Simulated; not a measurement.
# Relaxation around Sc on the Mg site in MgF₂

Sc on the Mg site in MgF₂, a crystal with space group P4₂/mnm: charge state −1, in a supercell of 72 atoms whose total spin moment was set to 2 μB. The atoms were relaxed with PBEsol.

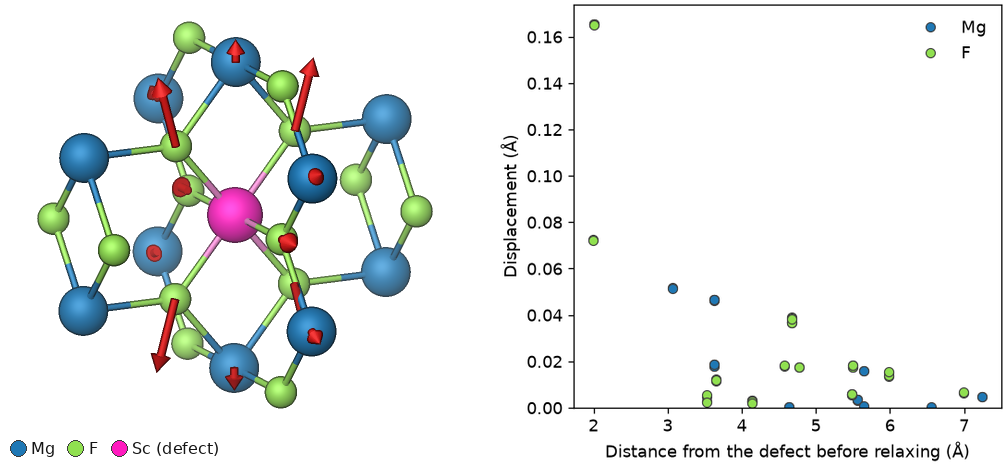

Left: the surroundings of the defect before relaxing, with arrows 9 times as long as the displacements. Right: how far each other atom moves.

The nearest neighbours of the Sc atom are six F. Their distance from it grows from 2.00 to 2.12 Å on average. They don't all do so alike: afterwards they lie between 2.06 and 2.15 Å away. The largest displacement of another atom is 0.17 Å; beyond 4.6 Å, half the shortest distance between a defect and its periodic image, no atom moves by more than 0.04 Å.

Run time: 2.5 min on 4 threads of Arm Neoverse V1, shared host (relaxation of atoms, PBEsol, spin-polarised, Mg23ScF48, 72 atoms, charge -1, k-mesh 1×1×1, cutoff 420 eV).
